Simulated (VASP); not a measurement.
Geometry relaxation of AlN (part 1 of 4)

System: AlN (P6₃mc, 4 atoms in the cell).
Method: Kohn-Sham DFT of a periodic cell, PBE, VASP PAW PBE potentials, recommended, no spin polarisation (VASP 6.6.1).

The structure derives from an entry of the Crystallography Open Database.

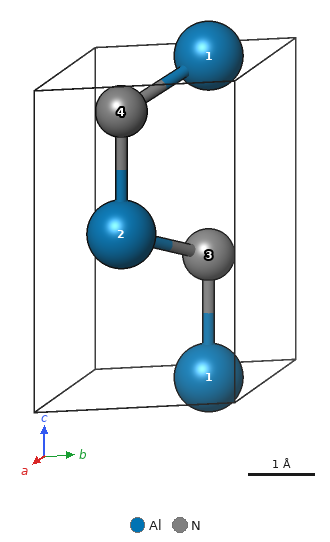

Fig. 1: The structure as given in the input (ball-and-stick view of the cell of the calculation, seen slightly off an axis; atoms are numbered from 1 in the order of the input).

### INCAR
```
PREC = Accurate
ENCUT = 520
EDIFF = 1E-7
ISMEAR = 0
SIGMA = 0.02
LREAL = F
LASPH = T
NELM = 4
ALGO = Normal
ISIF = 3
LWAVE = F
LCHARG = F
GGA = PE
IBRION = 2
NSW = 80
EDIFFG = -0.002
KPAR = 4
```

### KPOINTS
```
Automatic mesh
0
Gamma
  12 12 6
```

### POSCAR
```
AlN                                     
1.0
    3.1285621191      0.0000000000     -0.0000000000
   -1.5642810596      2.7094142705      0.0000000000
    0.0000000000     -0.0000000000      5.0164876398
  Al              N             
     2     2
Direct
     0.3333333300000021    0.6666666699999979    0.9992468851785289
     0.6666666699999979    0.3333333300000021    0.4992468851785291
     0.3333333300000021    0.6666666699999979    0.3807531148214737
     0.6666666699999979    0.3333333300000021    0.8807531148214734
```

Hardware: 4 threads of Intel Xeon (Granite Rapids), 64 GiB of memory available, shared host.

Command:
```bash
cat potpaw_PBE.64/Al/POTCAR potpaw_PBE.64/N/POTCAR > POTCAR
mpirun -np 4 vasp_std > vasp.out
```

### OSZICAR
```
N       E                     dE             d eps       ncg     rms          rms(c)
DAV:   1     0.525567229192E+02    0.52557E+02   -0.76889E+03  1824   0.120E+03
DAV:   2    -0.302972399003E+02   -0.82854E+02   -0.75732E+02  2664   0.224E+02
DAV:   3    -0.344261811009E+02   -0.41289E+01   -0.41072E+01  2376   0.547E+01
DAV:   4    -0.344613710328E+02   -0.35190E-01   -0.35183E-01  2072   0.580E+00
   1 F= -.34461371E+02 E0= -.34461371E+02  d E =-.344614E+02
       N       E                     dE             d eps       ncg     rms          rms(c)
DAV:   1    -0.773293748743E+02   -0.42903E+02   -0.10319E+03  1976   0.204E+02    0.461E+01
DAV:   2    -0.138620195893E+02    0.63467E+02   -0.22560E+02  2392   0.890E+01    0.770E+00
DAV:   3    -0.115967433956E+02    0.22653E+01   -0.16113E+01  2484   0.232E+01    0.478E+00
DAV:   4    -0.104302611528E+02    0.11665E+01   -0.26183E+00  1988   0.959E+00
   2 F= -.10430261E+02 E0= -.10430234E+02  d E =0.240311E+02
       N       E                     dE             d eps       ncg     rms          rms(c)
DAV:   1    -0.286306006402E+02   -0.17034E+02   -0.20892E+02  1912   0.119E+02    0.204E+01
DAV:   2    -0.207654689735E+02    0.78651E+01   -0.46552E+01  2308   0.406E+01    0.585E+00
DAV:   3    -0.199694319399E+02    0.79604E+00   -0.42729E+00  1996   0.133E+01    0.335E+00
DAV:   4    -0.197615822019E+02    0.20785E+00   -0.26377E-01  2020   0.367E+00
   3 F= -.19761582E+02 E0= -.19761568E+02  d E =0.146998E+02
       N       E                     dE             d eps       ncg     rms          rms(c)
DAV:   1    -0.282465036924E+02   -0.82771E+01   -0.75883E+01  2004   0.761E+01    0.128E+01
DAV:   2    -0.248281215118E+02    0.34184E+01   -0.18236E+01  2020   0.274E+01    0.279E+00
DAV:   3    -0.246796367408E+02    0.14848E+00   -0.10671E+00  2024   0.801E+00    0.167E+00
DAV:   4    -0.246329570535E+02    0.46680E-01   -0.47968E-02  2240   0.167E+00
   4 F= -.24632957E+02 E0= -.24632957E+02  d E =0.982841E+01
       N       E                     dE             d eps       ncg     rms          rms(c)
DAV:   1    -0.313477225003E+02   -0.66681E+01   -0.68543E+01  2076   0.773E+01    0.121E+01
DAV:   2    -0.282309781370E+02    0.31167E+01   -0.13288E+01  2060   0.251E+01    0.256E+00
DAV:   3    -0.281967018214E+02    0.34276E-01   -0.49046E-01  2156   0.639E+00    0.138E+00
DAV:   4    -0.281715425683E+02    0.25159E-01   -0.14407E-02  2200   0.967E-01
   5 F= -.28171543E+02 E0= -.28171543E+02  d E =0.628983E+01
       N       E                     dE             d eps       ncg     rms          rms(c)
DAV:   1    -0.301849764717E+02   -0.19883E+01   -0.18101E+01  2156   0.406E+01    0.626E+00
DAV:   2    -0.293355919938E+02    0.84938E+00   -0.33430E+00  2164   0.132E+01    0.126E+00
DAV:   3    -0.293297653512E+02    0.58266E-02   -0.99751E-02  2112   0.297E+00    0.628E-01
DAV:   4    -0.293245475087E+02    0.52178E-02   -0.22061E-03  2236   0.440E-01
   6 F= -.29324548E+02 E0= -.29324548E+02  d E =0.513682E+01
       N       E                     dE             d eps       ncg     rms          rms(c)
DAV:   1    -0.298830552866E+02   -0.55329E+00   -0.46836E+00  2140   0.208E+01    0.319E+00
DAV:   2    -0.296615562699E+02    0.22150E+00   -0.81986E-01  2164   0.680E+00    0.656E-01
DAV:   3    -0.296600249860E+02    0.15313E-02   -0.25493E-02  2096   0.148E+00    0.298E-01
DAV:   4    -0.296588072775E+02    0.12177E-02   -0.62852E-04  2192   0.248E-01
   7 F= -.29658807E+02 E0= -.29658807E+02  d E =0.480256E+01
       N       E                     dE             d eps       ncg     rms          rms(c)
DAV:   1    -0.298054306021E+02   -0.14541E+00   -0.11800E+00  2112   0.105E+01    0.160E+00
DAV:   2    -0.297497548148E+02    0.55676E-01   -0.19957E-01  2144   0.343E+00    0.336E-01
DAV:   3    -0.297493353433E+02    0.41947E-03   -0.67254E-03  2112   0.749E-01    0.147E-01
DAV:   4    -0.297490407821E+02    0.29456E-03   -0.19691E-04  2196   0.137E-01
   8 F= -.29749041E+02 E0= -.29749041E+02  d E =0.471233E+01
       N       E                     dE             d eps       ncg     rms          rms(c)
DAV:   1    -0.297865790435E+02   -0.37244E-01   -0.29541E-01  2096   0.524E+00    0.798E-01
DAV:   2    -0.297726889506E+02    0.13890E-01   -0.49012E-02  2136   0.172E+00    0.170E-01
DAV:   3    -0.297725764910E+02    0.11246E-03   -0.17443E-03  2112   0.379E-01    0.731E-02
DAV:   4    -0.297725040523E+02    0.72439E-04   -0.55702E-05  2208   0.727E-02
   9 F= -.29772504E+02 E0= -.29772504E+02  d E =0.468887E+01
       N       E                     dE             d eps       ncg     rms          rms(c)
DAV:   1    -0.297820013215E+02   -0.94248E-02   -0.73891E-02  2092   0.263E+00    0.399E-01
DAV:   2    -0.297785372253E+02    0.34641E-02   -0.12141E-02  2136   0.859E-01    0.856E-02
DAV:   3    -0.297785079649E+02    0.29260E-04   -0.44529E-04  2116   0.191E-01    0.366E-02
DAV:   4    -0.297784902184E+02    0.17747E-04   -0.14798E-05  2192   0.373E-02
  10 F= -.29778490E+02 E0= -.29778490E+02  d E =0.468288E+01
       N       E                     dE             d eps       ncg     rms          rms(c)
DAV:   1    -0.297808786698E+02   -0.23707E-02   -0.18478E-02  2096   0.131E+00    0.199E-01
DAV:   2    -0.297800154720E+02    0.86320E-03   -0.30213E-03  2140   0.430E-01    0.429E-02
DAV:   3    -0.297800080117E+02    0.74603E-05   -0.11256E-04  2116   0.959E-02    0.183E-02
DAV:   4    -0.297800037478E+02    0.42639E-05   -0.38114E-06  2200   0.189E-02
  11 F= -.29780004E+02 E0= -.29780004E+02  d E =0.468137E+01
       N       E                     dE             d eps       ncg     rms          rms(c)
DAV:   1    -0.297806025046E+02   -0.59449E-03   -0.46201E-03  2096   0.657E-01    0.997E-02
DAV:   2    -0.297803879377E+02    0.21457E-03   -0.75359E-04  2140   0.215E-01    0.215E-02
DAV:   3    -0.297803860592E+02    0.18785E-05   -0.28301E-05  2116   0.480E-02    0.915E-03
DAV:   4    -0.297803850796E+02    0.97963E-06   -0.96704E-07  2200   0.953E-03
  12 F= -.29780385E+02 E0= -.29780385E+02  d E =0.468099E+01
       N       E                     dE             d eps       ncg     rms          rms(c)
DAV:   1    -0.297805348983E+02   -0.14884E-03   -0.11551E-03  2096   0.328E-01    0.498E-02
DAV:   2    -0.297804818509E+02    0.53047E-04   -0.18818E-04  2140   0.107E-01    0.108E-02
DAV:   3    -0.297804813822E+02    0.46865E-06   -0.70957E-06  2116   0.240E-02    0.458E-03
DAV:   4    -0.297804811785E+02    0.20369E-06   -0.22323E-07  1648   0.478E-03
  13 F= -.29780481E+02 E0= -.29780481E+02  d E =0.468089E+01
       N       E                     dE             d eps       ncg     rms          rms(c)
DAV:   1    -0.297805188349E+02   -0.37453E-04   -0.29236E-04  2096   0.165E-01    0.251E-02
DAV:   2    -0.297805056518E+02    0.13183E-04   -0.47870E-05  2140   0.542E-02    0.539E-03
DAV:   3    -0.297805055354E+02    0.11642E-06   -0.17994E-06  2116   0.121E-02    0.231E-03
DAV:   4    -0.297805055051E+02    0.30290E-07   -0.55103E-08  1140   0.239E-03
  14 F= -.29780506E+02 E0= -.29780506E+02  d E =0.468087E+01
       N       E                     dE             d eps       ncg     rms          rms(c)
DAV:   1    -0.297805149053E+02   -0.93699E-05   -0.73259E-05  2084   0.826E-02    0.126E-02
DAV:   2    -0.297805117478E+02    0.31575E-05   -0.12004E-05  2148   0.271E-02    0.269E-03
DAV:   3    -0.297805117192E+02    0.28598E-07   -0.45103E-07  2112   0.607E-03
  15 F= -.29780512E+02 E0= -.29780512E+02  d E =0.468086E+01
       N       E                     dE             d eps       ncg     rms          rms(c)
DAV:   1    -0.297805140664E+02   -0.23185E-05   -0.18915E-05  2092   0.416E-02    0.656E-03
DAV:   2    -0.297805133288E+02    0.73754E-06   -0.30628E-06  2136   0.137E-02    0.157E-03
DAV:   3    -0.297805133222E+02    0.66414E-08   -0.10963E-07  1132   0.311E-03
  16 F= -.29780513E+02 E0= -.29780513E+02  d E =0.468086E+01
       N       E                     dE             d eps       ncg     rms          rms(c)
DAV:   1    -0.297805139037E+02   -0.57490E-06   -0.45366E-06  2056   0.203E-02    0.321E-03
DAV:   2    -0.297805137660E+02    0.13775E-06   -0.74248E-07  2000   0.678E-03    0.744E-04
DAV:   3    -0.297805137684E+02   -0.24281E-08   -0.26762E-08   912   0.155E-03
  17 F= -.29780514E+02 E0= -.29780514E+02  d E =0.468086E+01
       N       E                     dE             d eps       ncg     rms          rms(c)
DAV:   1    -0.297805139127E+02   -0.14678E-06   -0.11342E-06  2108   0.102E-02    0.160E-03
DAV:   2    -0.297805138974E+02    0.15296E-07   -0.17207E-07   928   0.339E-03
  18 F= -.29780514E+02 E0= -.29780514E+02  d E =0.468086E+01
       N       E                     dE             d eps       ncg     rms          rms(c)
DAV:   1    -0.297805139282E+02   -0.15447E-07   -0.18042E-07   924   0.420E-03    0.750E-04
DAV:   2    -0.297805139364E+02   -0.82198E-08   -0.22093E-08   912   0.194E-03
  19 F= -.29780514E+02 E0= -.29780514E+02  d E =0.468086E+01
       N       E                     dE             d eps       ncg     rms          rms(c)
DAV:   1    -0.297805351349E+02   -0.21207E-04   -0.38805E-03  1824   0.572E-01    0.195E-02
DAV:   2    -0.297805339149E+02    0.12199E-05   -0.73067E-05  2260   0.766E-02    0.115E-02
DAV:   3    -0.297805293486E+02    0.45664E-05   -0.50214E-06  2152   0.245E-02    0.334E-03
DAV:   4    -0.297805292172E+02    0.13137E-06   -0.22446E-06  2248   0.126E-02
  20 F= -.29780529E+02 E0= -.29780529E+02  d E =-.152808E-04
       N       E                     dE             d eps       ncg     rms          rms(c)
DAV:   1    -0.297805316236E+02   -0.22750E-05   -0.25013E-04  1824   0.145E-01    0.516E-03
DAV:   2    -0.297805314532E+02    0.17042E-06   -0.46853E-06  2252   0.197E-02    0.300E-03
DAV:   3    -0.297805311705E+02    0.28265E-06   -0.37464E-07  2032   0.673E-03    0.811E-04
DAV:   4    -0.297805311684E+02    0.21259E-08   -0.16136E-07  1408   0.333E-03
  21 F= -.29780531E+02 E0= -.29780531E+02  d E =-.172320E-04
       N       E                     dE             d eps       ncg     rms          rms(c)
DAV:   1    -0.297805340220E+02   -0.28514E-05   -0.12804E-04  1824   0.108E-01    0.483E-03
DAV:   2    -0.297805335707E+02    0.45121E-06   -0.10509E-06  2324   0.985E-03    0.274E-03
DAV:   3    -0.297805333118E+02    0.25890E-06   -0.34925E-07  2076   0.512E-03    0.251E-04
DAV:   4    -0.297805333092E+02    0.26121E-08   -0.18823E-08   912   0.136E-03
  22 F= -.29780533E+02 E0= -.29780533E+02  d E =-.214084E-05
```

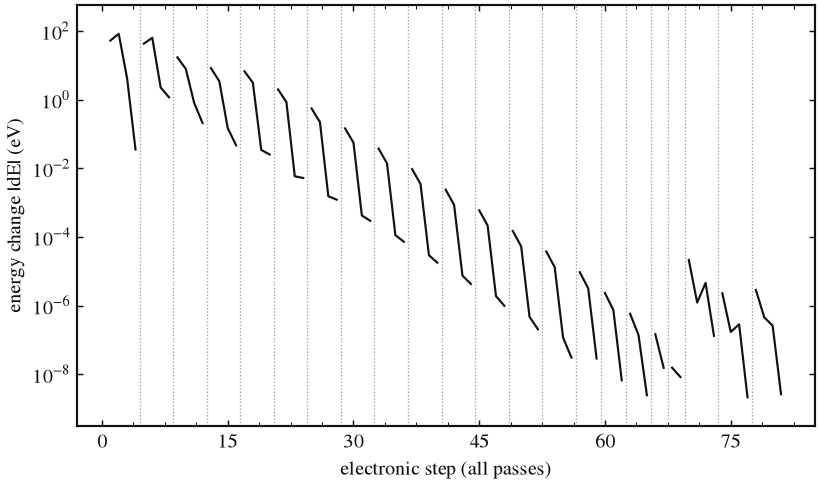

Fig. 2: Convergence of the self-consistent field: energy change |dE| against the electronic step. Each stretch between dotted lines is the SCF of one geometry step of a relaxation. The 22 ionic steps take 2 to 4 electronic steps each.

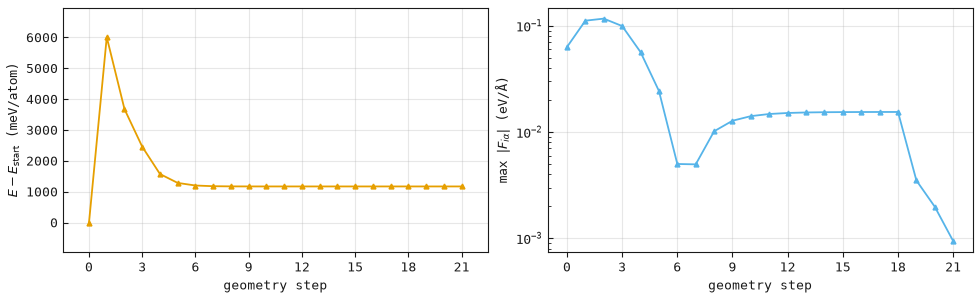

Fig. 3: Progress of the relaxation, step by step (steps are counted from 0). After 21 geometry steps the energy has risen by 1170 meV per atom. The largest force component goes from 0.063 to 0.00094 eV/Å. No atom moves by more than 0.005 Å. The cell stays as it was. The space group stays P6_3mc (No. 186). (Atoms are counted from 1 in the order of the input.)

### Parts of OUTCAR
```
PREC = Accurate
   ENCUT = 520
   EDIFF = 1E-7
   ISMEAR = 0
   LREAL = F
   LASPH = T
   NELM = 4
   ISIF = 3
   GGA = PE
   IBRION = 2
   NSW = 80
   EDIFFG = -0.002

 ion  position               nearest neighbor table
   1  0.333  0.667  0.999-   4 1.90   4 1.90   4 1.90   3 1.91   2 3.09   2 3.09   2 3.09   2 3.09
                             2 3.09   2 3.09
   2  0.667  0.333  0.499-   3 1.90   3 1.90   3 1.90   4 1.91   1 3.09   1 3.09   1 3.09   1 3.09
                             1 3.09   1 3.09
   3  0.333  0.667  0.381-   2 1.90   2 1.90   2 1.90   1 1.91
   4  0.667  0.333  0.881-   1 1.90   1 1.90   1 1.90   2 1.91

  LATTYP: Found a hexagonal cell.
 ALAT       =     3.1285621191
 C/A-ratio  =     1.6034483091

  Lattice vectors:

 A1 = (   3.1285621191,   0.0000000000,   0.0000000000)
 A2 = (  -1.5642810596,   2.7094142705,   0.0000000000)
 A3 = (   0.0000000000,   0.0000000000,   5.0164876398)

Analysis of symmetry for initial positions (statically):
=====================================================================
 Subroutine PRICEL returns:
 Original cell was already a primitive cell.

 Routine SETGRP: Setting up the symmetry group for a
 hexagonal supercell.

 Subroutine GETGRP returns: Found 12 space group operations
 (whereof  6 operations were pure point group operations)
 out of a pool of 24 trial point group operations.

The static configuration has the point symmetry C_3v.
 The point group associated with its full space group is C_6v.

Analysis of symmetry for dynamics (positions and initial velocities):
=====================================================================
 Subroutine PRICEL returns:
 Original cell was already a primitive cell.

 Routine SETGRP: Setting up the symmetry group for a
 hexagonal supercell.

 Subroutine GETGRP returns: Found 12 space group operations
 (whereof  6 operations were pure point group operations)
 out of a pool of 24 trial point group operations.

The dynamic configuration has the point symmetry C_3v.
 The point group associated with its full space group is C_6v.

 Subroutine INISYM returns: Found 12 space group operations
 (whereof  6 operations are pure point group operations),
 and found     1 'primitive' translations

----------------------------------------------------------------------------------------

                                     Primitive cell

  volume of cell :      42.5226

  direct lattice vectors                    reciprocal lattice vectors
     3.128562119  0.000000000  0.000000000     0.319635654  0.184541731  0.000000000
    -1.564281060  2.709414270  0.000000000     0.000000000  0.369083462  0.000000000
     0.000000000  0.000000000  5.016487640     0.000000000  0.000000000  0.199342662

  length of vectors
     3.128562119  3.128562117  5.016487640     0.369083462  0.369083462  0.199342662

  position of ions in fractional coordinates (direct lattice)
     0.333333330  0.666666670  0.999246885
     0.666666670  0.333333330  0.499246885
     0.333333330  0.666666670  0.380753115
     0.666666670  0.333333330  0.880753115

  ion indices of the primitive-cell ions
   primitive index   ion index
                 1           1
                 2           2
                 3           3
                 4           4

----------------------------------------------------------------------------------------

 KPOINTS: Automatic mesh

Automatic generation of k-mesh.
 Grid dimensions read from file:
 generate k-points for:   12   12    6

 Generating k-lattice:

  Cartesian coordinates                     Fractional coordinates (reciprocal lattice)
     0.026636305  0.015378478  0.000000000     0.083333333 -0.000000000  0.000000000
     0.000000000  0.030756955  0.000000000     0.000000000  0.083333333  0.000000000
     0.000000000  0.000000000  0.033223777     0.000000000  0.000000000  0.166666667

  Length of vectors
     0.030756955  0.030756955  0.033223777

  Shift w.r.t. Gamma in fractional coordinates (k-lattice)
     0.000000000  0.000000000  0.000000000

 Subroutine IBZKPT returns following result:
 ===========================================

 Found     76 irreducible k-points:

 Following reciprocal coordinates:
            Coordinates               Weight
  0.000000  0.000000  0.000000      1.000000
  0.083333  0.000000  0.000000      6.000000
  0.166667  0.000000  0.000000      6.000000
  0.250000 -0.000000  0.000000      6.000000
  0.333333 -0.000000  0.000000      6.000000
  0.416667 -0.000000  0.000000      6.000000
  0.500000 -0.000000  0.000000      3.000000
  0.083333  0.083333  0.000000      6.000000
  0.166667  0.083333  0.000000     12.000000
  0.250000  0.083333  0.000000     12.000000
  0.333333  0.083333  0.000000     12.000000
  0.416667  0.083333  0.000000     12.000000
  0.166667  0.166667  0.000000      6.000000
  0.250000  0.166667  0.000000     12.000000
  0.333333  0.166667  0.000000     12.000000
  0.416667  0.166667  0.000000      6.000000
  0.250000  0.250000  0.000000      6.000000
  0.333333  0.250000  0.000000     12.000000
  0.333333  0.333333  0.000000      2.000000
  0.000000  0.000000  0.166667      2.000000
  0.083333  0.000000  0.166667     12.000000
  0.166667  0.000000  0.166667     12.000000
  0.250000 -0.000000  0.166667     12.000000
  0.333333 -0.000000  0.166667     12.000000
 [... further k-points ...]
```

Time and hardware: the PBE cell relaxation behind this (4 atoms in its input) took 35 s (wall time) on 4 MPI ranks of Intel Xeon 6975P-C (Granite Rapids). The machine was shared, so the time is rough.
